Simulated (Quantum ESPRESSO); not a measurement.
## LiCl: pressure against volume, fitted and tested on a withheld row

The database entry behind the starting cell differs from later determinations by our own check (0.1 to 0.3 % short, probably kX units), so it need not match the best structure at ambient conditions.

System: LiCl, 1 Li and 1 Cl in the cell, space group Fm-3m. From the study “LiCl (Fm-3m): a volume series of phonon spectra”.

Method: DFT PBE, scalar-relativistic, plane waves, GBRV ultrasoft pseudopotentials (Quantum ESPRESSO 7.5). Settings shared by all rows: cutoff 45 Ry, 8×8×8 k-mesh, fixed occupations, SCF threshold 1.00e-12 Ry. Too few volumes were finished for a free-energy fit, so no expansion is given. The supercell is 8.9 Å across at its narrowest and was not tested against a larger one: only its own wavevectors are exact, and acoustic branches between them, with the entropy at low temperature, can be off.

Each row is one run; the cell is scaled evenly and the fractional positions agree within 0.0002.

The table, with one value held back (times on 4 MPI ranks of Arm Neoverse V1, shared host):

```tsv
volume (Å³/atom)	pressure (GPa)	time
16.548	1.036	3.3 s
16.804	0.498	3.4 s
17.06	0.001	3.5 s
17.316	-0.459	3.4 s
17.572	?	3.3 s
17.913	-1.398	3.6 s
```

**Question.** What pressure should the row at volume = 17.572 Å³/atom hold? Fit a suitable law to the other rows.

**Law.** The bulk modulus is B = −dP/d ln V, and it changes with volume, so the pressure is fitted as a parabola in u = ln(V/17.316). In symbols, P = c0 + c1 u + c2 u², with pressure in GPa.

**Fit.** Least squares on 5 rows gives c0 = -0.45961, c1 = -29.9367 and c2 = 66.5833.

```tsv
volume (Å³/atom)	u	computed	fit	computed − fit
16.548	-0.045366	1.036	1.0355	0.0005
16.804	-0.030014	0.498	0.4989	-0.0009
17.06	-0.014894	0.001	0.0010	0.0000
17.316	0	-0.459	-0.4596	0.0006
17.913	0.033896	-1.398	-1.3978	-0.0002
```

At V = 17.316, where u = 0, the slope gives B = −dP/d ln V = 29.9 GPa. The fit crosses zero pressure at u = -0.0149, V = 17.06 Å³/atom.

**Prediction.** At volume = 17.572 Å³/atom, u = 0.014676, so the law predicts -0.8846 GPa. The computed value is -0.883 GPa, 0.0016 above the prediction (0.2 % of it). The row lies between fitted rows, so this is an interpolation. The miss is 3 times the rms residual of the fit, 0.0005.

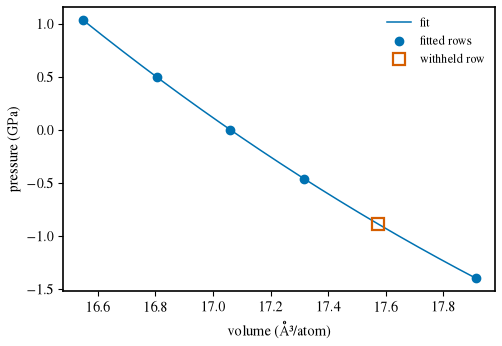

The rows, the fitted law and the withheld row.

[Logs are printed without paths, hosts, clocks, repeated set-up lines and the standing remarks that a program may print on its own settings, such as how far it seeks lower states.]

[Hosts, paths, dates, database ids (printed as entryN), source tags and the programs' standing remarks are cut or masked in the printed files.]

[A step with changed settings may run another functional than the one named; its input shows which.]
